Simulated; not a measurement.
# Angle-resolved view of bilayer T-CdI2, part 3 of 4

Aim: the bands that angle-resolved photoemission would see on bilayer T-CdI2, and the vacuum level. Spin–orbit coupling is left out of the bands unless a step names it.

DFT, PBEsol, plane-wave PAW, default files, scalar-relativistic.

So far, gap on the k-mesh (eV): step 2 (relaxation) 2.40; step 3 (layer-resolved bands, DOS and potential) 2.40.

## 4. Field of 0.05 V/Å

A field of 0.05 V/Å is put across the sheets, as a gate would, with the atoms held; the dipole correction keeps the images out.

Contents of input.yaml:

```yaml
crystal:
  lattice:
    - [4.2440000002, 0.0, 0.0]
    - [-2.1220000001, 3.6754118138, 0.0]
    - [0.0, 0.0, 25.2775256]
  atoms:
    - { symbol: I, position: [0.3333333333, 0.6666666667, 0.6943067769] }
    - { symbol: Cd, position: [0.0, 0.0, 0.6278310515] }
    - { symbol: I, position: [0.6666666667, 0.3333333333, 0.5614941576] }
    - { symbol: I, position: [0.3333333333, 0.6666666667, 0.4385058424] }
    - { symbol: Cd, position: [0.0, 0.0, 0.3721689485] }
    - { symbol: I, position: [0.6666666667, 0.3333333333, 0.3056932231] }
kpoints:
  mp_grid: { grid: [6, 6, 1] }
  band_path:
    path:
      - [0.3333333333333, 0.3333333333333, 0.0]
      - [0.0, 0.0, 0.0]
      - [0.5, 0.0, 0.0]
      - [0.3333333333333, 0.3333333333333, 0.0]
    npoints: 16
scf:
  occupations: { method: fermi_dirac, width: 0.02 }
  n_extra_bands: 12
hamiltonian:
  xc: pbesol
  pseudopotentials: { kind: paw }
output:
  forces: true
  write_potential: true
  volumetric_format: []
  fatbands: true
efield:
  axis: 3
  dipole_correction: true
  amplitude: 0.05
```

The run is started by

```sh
$ dft run input.yaml --threads 4 --pin off --max-ram 11264MiB --backend cpu --events-out ev --progress --plain --runs-dir out
```

Numbers of over 12 decimals in the logs are rounded to 6 here.

The log of the run:

```text
[...]
Crystal: 6 atoms, lattice volume = 394.290 Å³
Basis set: ecut = 420 eV, 7675 PW (Γ), exchange–correlation on 60×60×360 points (8 copies of the dense FFT grid, shifted against one another)
Bands: 66, of which v1, the nominal top of the filled ones, is band 54 counted from 1 (53 counted from 0)
Symmetry: 6 space group operations
k-points: 7 of 36 (time reversal used)
[...]
SCF iter   1: F=—  HF=-46101.250132 eV  |F-HF|=—  |Δ(HF+E_count)|=         —  Δρ=1.44e-2  dr2=2.02e0  ethr=1.98e-3  p=0.052 e·Å  D=2.37e-2 V/Å  ΔV_dip=-0.60 eV  dr2_dipole=2.60e-4  V_vac-E_F(+/−)=5.18/4.67 eV  ⟨swp⟩=1.7  Hψ=2841  notcnv=0
efield: sawtooth ramp at fractional position 0.9500 (placed from the atoms, in the widest stretch of the axis that holds none; the zero of the levels goes with the place), width 0.1000; the density the first Hamiltonian is built on has a dipole p = 0.052 e·Å; the dipole correction subtracts the counter field D = 2.37e-2 V/Å, which shifts the + side's vacuum level by -0.60 eV against the − side's; the planar-averaged density in the ramp window peaks in size at 7.6e-6 e/Å³
[...]
SCF iter   2: F=—  HF=-46100.656537 eV  |F-HF|=—  |Δ(HF+E_count)|=   5.94e-1  Δρ=7.53e-3  dr2=2.01e-1  ethr=1.87e-3  p=0.045 e·Å  D=2.05e-2 V/Å  ΔV_dip=-0.52 eV  dr2_dipole=3.03e-5  V_vac-E_F(+/−)=5.46/4.87 eV  ⟨swp⟩=3.9  Hψ=811  notcnv=0
[...]
SCF iter   9: F=-46100.592933 eV  HF=-46100.592933 eV  |F-HF|=4.03e-8  |Δ(HF+E_count)|=   1.37e-7  Δρ=2.64e-6  dr2=3.29e-8  ethr=9.26e-11  p=0.046 e·Å  D=2.11e-2 V/Å  ΔV_dip=-0.53 eV  dr2_dipole=7.90e-11  V_vac-E_F(+/−)=5.35/4.78 eV  ⟨swp⟩=17.3  Hψ=3790  notcnv=0
SCF 1 converged in 9 iterations: F = -46100.592933 eV  dr2 = 3.29e-8
[...]
efield: sawtooth ramp at fractional position 0.9500 (kept from the solve that this one continues, or follows in the run), width 0.1000; the density the first Hamiltonian is built on has a dipole p = 0.046 e·Å; the dipole correction subtracts the counter field D = 2.11e-2 V/Å, which shifts the + side's vacuum level by -0.53 eV against the − side's; the planar-averaged density in the ramp window peaks in size at 7.6e-6 e/Å³
SCF converged after 9 iterations
Free energy (F): -46100.592933 eV
[...]
Internal energy: -46100.592933 eV  (E = F + TS)
E sigma→0 (E₀):  -46100.592933 eV
Fermi energy:    1.658347 eV
Dipole field:    D = 0.021156 V/Å  (p = 0.046098 e·Å, saw-weighted, corrected)
Work function:   not extracted (applied field tilts the vacuum); planar V_es + V_field profile in the machine report
Levels:          The Fermi level and band energies are counted from a zero that moves with the ramp; work functions are not
[...]
--- Forces (eV/Å), atoms counted from 1 ---
  atom   1  I      0.00000000    -0.00000000     0.05595070
  atom   2  Cd     0.00000000     0.00000000     0.04847494
  atom   3  I     -0.00000000     0.00000000     0.03929694
  atom   4  I      0.00000000    -0.00000000    -0.05616864
  atom   5  Cd    -0.00000000    -0.00000000    -0.01340490
  atom   6  I     -0.00000000     0.00000000    -0.07414854
  max |Σ_I F_I| component: 5.02e-7 eV/Å
--- Band table (eV; the first three rows and the last of 7) ---
  k-point 0: bands = [... 50 lower, 0.3070, 0.3070, 0.4309, 0.4309, 3.1022, 3.7824, 4.7330, 4.8090, ... 8 higher]
  k-point 1: bands = [... 50 lower, -0.2383, 0.2705, 0.3117, 0.4524, 3.7242, 3.9368, 5.4193, 5.5804, ... 8 higher]
  k-point 2: bands = [... 50 lower, -0.2224, 0.1220, 0.1925, 0.3736, 3.1310, 3.4955, 5.4962, 5.5974, ... 8 higher]
  k-point 6: bands = [... 50 lower, -0.4887, -0.4801, 0.1318, 0.1419, 3.2988, 3.8773, 6.2773, 6.2945, ... 8 higher]
```

The job ended after 42 s (4 threads of Arm Neoverse V1, shared host; peak memory 1.2 GiB; 2.8 min of CPU time).

Numbers from this step:

```yaml
free_energy: -46100.5929 eV
symmetry_operations: 6
gap_on_the_k_mesh: 2.394 eV
gap_on_the_path: 2.391 eV
least_direct_gap_on_the_path: 2.525 eV
valence_top_on_path: 0.0032 eV
dipole_of_the_cell_along_the_normal: 0.046 e*A
```

The electronic bands at the labelled points (eV, zero at the valence-band maximum; v1 is the highest filled band, c1 the lowest empty one):

```csv
point,v4,v3,v2,v1,c1,c2
K,-0.94,-0.93,-0.32,-0.31,2.85,3.42
Γ,-0.14,-0.14,-0.02,-0.02,2.65,3.33
M,-0.61,-0.41,-0.41,-0.13,2.39,2.58
K,-0.94,-0.93,-0.32,-0.31,2.85,3.42
```

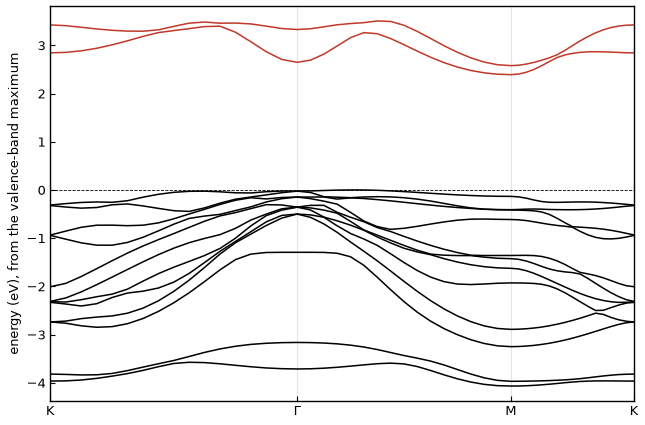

Electronic bands along the path; lines of filled and empty bands in two colours.

Side by side:

```csv
quantity,this run,base run,difference
gap on the k-mesh (eV),2.3938,2.4029,-0.00907
```

On this path the gap is indirect, 2.39 eV, with the valence top between Γ and M and the conduction bottom at M. The least direct gap is 2.53 eV.

## 5. Field of 0.1 V/Å

A field of 0.1 V/Å is put across the sheets, as a gate would, with the atoms held; the dipole correction keeps the images out.

Edit input.yaml of step 4 so:

```diff
@@ -35,2 +35,2 @@
   dipole_correction: true
-  amplitude: 0.05
+  amplitude: 0.1
```

The log of the run:

```text
[...]
Crystal: 6 atoms, lattice volume = 394.290 Å³
Basis set: ecut = 420 eV, 7675 PW (Γ), exchange–correlation on 60×60×360 points (8 copies of the dense FFT grid, shifted against one another)
Bands: 66, of which v1, the nominal top of the filled ones, is band 54 counted from 1 (53 counted from 0)
Symmetry: 6 space group operations
k-points: 7 of 36 (time reversal used)
[...]
SCF iter   9: F=-46100.596390 eV  HF=-46100.596390 eV  |F-HF|=4.09e-8  |Δ(HF+E_count)|=   1.68e-7  Δρ=2.64e-6  dr2=3.33e-8  ethr=9.26e-11  p=0.092 e·Å  D=4.23e-2 V/Å  ΔV_dip=-1.07 eV  dr2_dipole=3.15e-12  V_vac-E_F(+/−)=5.62/4.47 eV  ⟨swp⟩=19.0  Hψ=3769  notcnv=0
SCF 1 converged in 9 iterations: F = -46100.596390 eV  dr2 = 3.33e-8
[...]
SCF converged after 9 iterations
Free energy (F): -46100.596390 eV
[...]
Internal energy: -46100.596390 eV  (E = F + TS)
E sigma→0 (E₀):  -46100.596390 eV
Fermi energy:    1.658529 eV
Dipole field:    D = 0.042297 V/Å  (p = 0.092165 e·Å, saw-weighted, corrected)
Work function:   not extracted (applied field tilts the vacuum); planar V_es + V_field profile in the machine report
[...]
--- Forces (eV/Å), atoms counted from 1 ---
  atom   1  I      0.00000000    -0.00000000     0.04717314
  atom   2  Cd     0.00000000     0.00000000     0.06599362
  atom   3  I      0.00000000     0.00000000     0.03061093
  atom   4  I     -0.00000000    -0.00000000    -0.06432457
  atom   5  Cd    -0.00000000    -0.00000000     0.00408143
  atom   6  I     -0.00000000     0.00000000    -0.08353652
  max |Σ_I F_I| component: 1.98e-6 eV/Å
--- Band table (eV; the first three rows and the last of 7) ---
  k-point 0: bands = [... 50 lower, 0.2945, 0.2945, 0.4484, 0.4484, 3.0976, 3.7856, 4.7098, 4.8320, ... 8 higher]
  k-point 1: bands = [... 50 lower, -0.2280, 0.2587, 0.3134, 0.4651, 3.7123, 3.9477, 5.4000, 5.5965, ... 8 higher]
  k-point 2: bands = [... 50 lower, -0.2246, 0.1128, 0.1966, 0.3830, 3.1241, 3.5017, 5.4752, 5.6157, ... 8 higher]
  k-point 6: bands = [... 50 lower, -0.4967, -0.4795, 0.1305, 0.1506, 3.2942, 3.8812, 6.2647, 6.2988, ... 8 higher]
```

Wall time 44 s (4 threads); peak memory 1.2 GiB.

Numbers from this step:

- free energy: -46100.5964 eV
- Fermi energy: 1.659 eV
- gap on the k-mesh: 2.369 eV
- gap on the path: 2.364 eV
- least direct gap on the path: 2.504 eV
- valence top on path: 0.0046 eV
- dipole of the cell along the normal: 0.092 e*A

The electronic bands at the labelled points (eV, zero at the valence-band maximum; v1 is the highest filled band, c1 the lowest empty one):

```
point     v4     v3     v2     v1    c1    c2
    K  -0.96  -0.94  -0.34  -0.32  2.83  3.42
    Γ  -0.17  -0.17  -0.02  -0.02  2.63  3.32
    M  -0.63  -0.43  -0.41  -0.14  2.37  2.58
    K  -0.96  -0.94  -0.34  -0.32  2.83  3.42
```

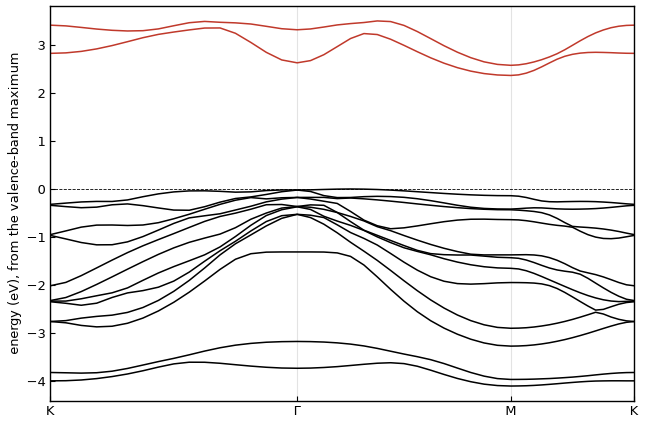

Electronic bands along the path; lines of filled and empty bands in two colours.

Side by side:

| quantity | this run | base run | difference |
| --- | --- | --- | --- |
| gap on the k-mesh (eV) | 2.3689 | 2.4029 | -0.0340 |

The two runs differ clearly in the gap on the k-mesh: 2.37 eV against 2.40 eV.

## 6. Field of 0.2 V/Å

A field of 0.2 V/Å is put across the sheets, as a gate would, with the atoms held; the dipole correction keeps the images out.

Edit input.yaml of step 5 so:

```diff
@@ -35,2 +35,2 @@
   dipole_correction: true
-  amplitude: 0.1
+  amplitude: 0.2
```

The log of the run:

```text
[...]
Crystal: 6 atoms, lattice volume = 394.290 Å³
Basis set: ecut = 420 eV, 7675 PW (Γ), exchange–correlation on 60×60×360 points (8 copies of the dense FFT grid, shifted against one another)
Bands: 66, of which v1, the nominal top of the filled ones, is band 54 counted from 1 (53 counted from 0)
Symmetry: 6 space group operations
k-points: 7 of 36 (time reversal used)
[...]
SCF iter   9: F=-46100.610216 eV  HF=-46100.610216 eV  |F-HF|=4.71e-8  |Δ(HF+E_count)|=   1.81e-7  Δρ=2.43e-6  dr2=2.88e-8  ethr=9.26e-11  p=0.184 e·Å  D=8.46e-2 V/Å  ΔV_dip=-2.14 eV  dr2_dipole=5.42e-12  V_vac-E_F(+/−)=6.16/3.87 eV  ⟨swp⟩=19.6  Hψ=3866  notcnv=0
SCF 1 converged in 9 iterations: F = -46100.610216 eV  dr2 = 2.88e-8
[...]
SCF converged after 9 iterations
Free energy (F): -46100.610216 eV
[...]
Internal energy: -46100.610216 eV  (E = F + TS)
E sigma→0 (E₀):  -46100.610216 eV
Fermi energy:    1.659343 eV
Dipole field:    D = 0.084611 V/Å  (p = 0.184366 e·Å, saw-weighted, corrected)
Work function:   not extracted (applied field tilts the vacuum); planar V_es + V_field profile in the machine report
[...]
--- Forces (eV/Å), atoms counted from 1 ---
  atom   1  I      0.00000000    -0.00000000     0.03018863
  atom   2  Cd     0.00000000     0.00000000     0.10114144
  atom   3  I     -0.00000000     0.00000000     0.01269650
  atom   4  I     -0.00000000    -0.00000000    -0.08007139
  atom   5  Cd     0.00000000    -0.00000000     0.03896123
  atom   6  I     -0.00000000     0.00000000    -0.10289730
  max |Σ_I F_I| component: 1.91e-5 eV/Å
--- Band table (eV; the first three rows and the last of 7) ---
  k-point 0: bands = [... 50 lower, 0.2692, 0.2692, 0.4984, 0.4984, 3.0796, 3.7978, 4.6572, 4.8838, ... 8 higher]
  k-point 1: bands = [... 50 lower, -0.1907, 0.2226, 0.3201, 0.5054, 3.6730, 3.9833, 5.3398, 5.6414, ... 8 higher]
  k-point 2: bands = [... 50 lower, -0.2327, 0.0812, 0.2125, 0.4154, 3.0987, 3.5243, 5.4196, 5.6600, ... 8 higher]
  k-point 6: bands = [... 50 lower, -0.5196, -0.4850, 0.1348, 0.1748, 3.2765, 3.8963, 6.2320, 6.2988, ... 8 higher]
```

Run time: 43 s. Hardware: 4 threads; peak memory 1.2 GiB; 2.8 min of CPU time.

Numbers from this step:

| Item | Value |
| --- | --- |
| free energy | -46100.6102 eV |
| gap on the k-mesh | 2.289 eV |
| gap on the path | 2.282 eV |
| least direct gap on the path | 2.435 eV |
| valence top on path | 0.0076 eV |
| dipole of the cell along the normal | 0.184 e*A |

The electronic bands at the labelled points (eV, zero at the valence-band maximum; v1 is the highest filled band, c1 the lowest empty one):

```csv
point,v4,v3,v2,v1,c1,c2
K,-1.02,-0.99,-0.37,-0.33,2.77,3.39
Γ,-0.24,-0.24,-0.01,-0.01,2.57,3.29
M,-0.71,-0.50,-0.42,-0.14,2.29,2.58
K,-1.02,-0.99,-0.37,-0.33,2.77,3.39
```

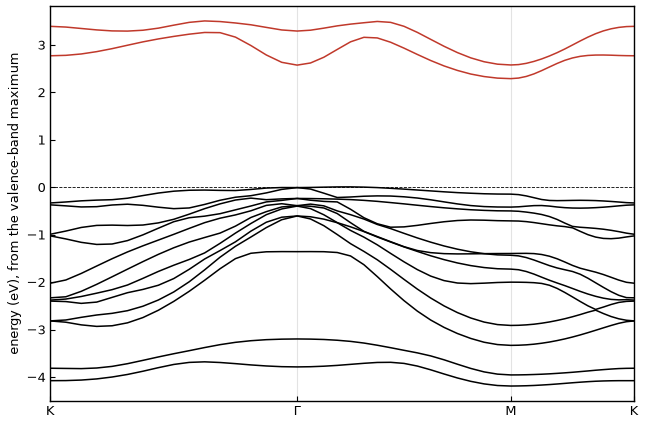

Electronic bands along the path; lines of filled and empty bands in two colours.

The two runs compared:

```csv
quantity,this run,base run,difference
gap on the k-mesh (eV),2.2894,2.4029,-0.114
```

One result that differs is the gap on the k-mesh, 2.29 eV against 2.40 eV.

## 7. Field of 0.3 V/Å

A field of 0.3 V/Å is put across the sheets, as a gate would, with the atoms held; the dipole correction keeps the images out.

Edit input.yaml of step 6 so:

```diff
@@ -35,2 +35,2 @@
   dipole_correction: true
-  amplitude: 0.2
+  amplitude: 0.3
```

The log of the run:

```text
[...]
Crystal: 6 atoms, lattice volume = 394.290 Å³
Basis set: ecut = 420 eV, 7675 PW (Γ), exchange–correlation on 60×60×360 points (8 copies of the dense FFT grid, shifted against one another)
Bands: 66, of which v1, the nominal top of the filled ones, is band 54 counted from 1 (53 counted from 0)
Symmetry: 6 space group operations
k-points: 7 of 36 (time reversal used)
[...]
SCF iter   9: F=-46100.633266 eV  HF=-46100.633266 eV  |F-HF|=4.67e-8  |Δ(HF+E_count)|=   1.65e-7  Δρ=2.52e-6  dr2=3.23e-8  ethr=9.26e-11  p=0.277 e·Å  D=1.27e-1 V/Å  ΔV_dip=-3.21 eV  dr2_dipole=4.34e-10  V_vac-E_F(+/−)=6.70/3.27 eV  ⟨swp⟩=19.7  Hψ=3828  notcnv=0
SCF 1 converged in 9 iterations: F = -46100.633266 eV  dr2 = 3.23e-8
[...]
SCF converged after 9 iterations
Free energy (F): -46100.633266 eV
[...]
Internal energy: -46100.633266 eV  (E = F + TS)
E sigma→0 (E₀):  -46100.633266 eV
Fermi energy:    1.660374 eV
Dipole field:    D = 0.126975 V/Å  (p = 0.276676 e·Å, saw-weighted, corrected)
Work function:   not extracted (applied field tilts the vacuum); planar V_es + V_field profile in the machine report
[...]
--- Forces (eV/Å), atoms counted from 1 ---
  atom   1  I      0.00000000    -0.00000000     0.01401533
  atom   2  Cd     0.00000000     0.00000000     0.13629747
  atom   3  I      0.00000000     0.00000000    -0.00588712
  atom   4  I     -0.00000000    -0.00000000    -0.09506680
  atom   5  Cd     0.00000000    -0.00000000     0.07372358
  atom   6  I     -0.00000000     0.00000000    -0.12304761
  max |Σ_I F_I| component: 3.48e-5 eV/Å
--- Band table (eV; the first three rows and the last of 7) ---
  k-point 0: bands = [... 50 lower, 0.2659, 0.2659, 0.5561, 0.5561, 3.0510, 3.8166, 4.6029, 4.9368, ... 8 higher]
  k-point 1: bands = [... 50 lower, -0.1398, 0.1809, 0.3310, 0.5551, 3.6223, 4.0276, 5.2554, 5.6709, ... 8 higher]
  k-point 2: bands = [... 50 lower, -0.2440, 0.0395, 0.2370, 0.4584, 3.0617, 3.5566, 5.3554, 5.7041, ... 8 higher]
  k-point 6: bands = [... 50 lower, -0.5506, -0.4986, 0.1473, 0.2070, 3.2487, 3.9195, 6.1903, 6.2874, ... 8 higher]
```

Wall time 43 s (4 threads); peak memory 1.2 GiB; 2.8 min of CPU time.

Numbers from this step:

```
free energy                         : -46100.6333 eV
Fermi energy                        : 1.660 eV
gap on the k-mesh                   : 2.189 eV
gap on the path                     : 2.179 eV
least direct gap on the path        : 2.345 eV
valence top on path                 : 0.0102 eV
dipole of the cell along the normal : 0.277 e*A
```

[end of part 3 of 4]

[Logs are printed without paths, hosts, clocks, repeated set-up lines and the standing remarks that a program may print on its own settings, such as how far it seeks lower states.]

[Hosts, paths, dates, database ids (printed as entryN), source tags and the programs' standing remarks are cut or masked in the printed files.]

[Maps of the electrostatic potential energy from the program leave out the sawtooth potential of an applied field or a dipole correction, so their vacuum need not be flat; work functions include it.]
